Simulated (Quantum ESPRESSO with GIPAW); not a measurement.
# ¹⁹F MAS NMR of LaF₃ from first principles

Fluocerite-(La) (LaF₃), space group P3̄c1, No. 165. GIPAW with PBEsol, as programmed for Quantum ESPRESSO, gave the shielding tensors, after the atoms had been relaxed in the given cell. The axis gives shifts against the most shielded site, F(3), without a reference compound. The spectrum is drawn from the tensors for spinning at 60 kHz in 18.8 T, with lines 2.0 ppm wide; couplings between nuclei are left out.

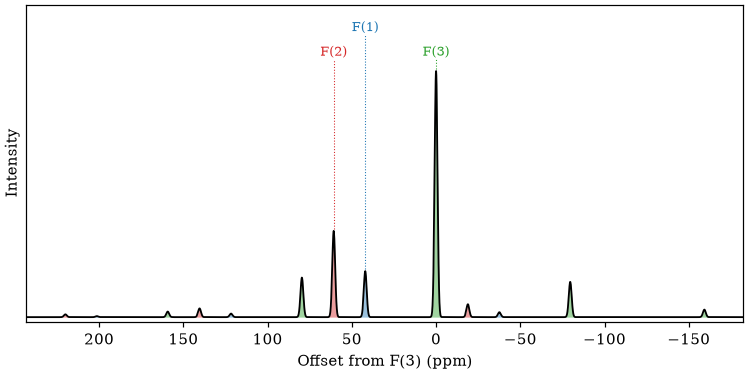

```
site                 neighbours  atoms in the computed cell  offset (ppm)
F(2)         three La at 2.41 Å                           4          60.8
F(1)         three La at 2.47 Å                           2          42.0
F(3)  four La at 2.46 to 3.06 Å                          12           0.0
```

A line together with its sidebands counts the atoms of its site, here 2 : 1 : 6 from left to right. F(3) is the most shielded site and therefore stands farthest to the right. Sidebands repeat each line at steps of 79.6 ppm, the spinning rate over the resonance frequency (753.5 MHz).

Measured cost of this study's runs, whether or not they are used above (PBEsol, LaF3, 24 atoms, k-mesh 3×3×2, cutoff 85 Ry), all on 8 MPI ranks of Arm Neoverse V2, shared host:

| program | run | wall time |
| --- | --- | --- |
| Quantum ESPRESSO's pw.x | SCF | 3.4 min |
| Quantum ESPRESSO's gipaw.x | NMR shieldings | 34 min |

Each time is that of one step. Some steps read the files of earlier runs, which need not all be listed here.

[This study's Quantum ESPRESSO runs used a patched development version (8.0dev).]
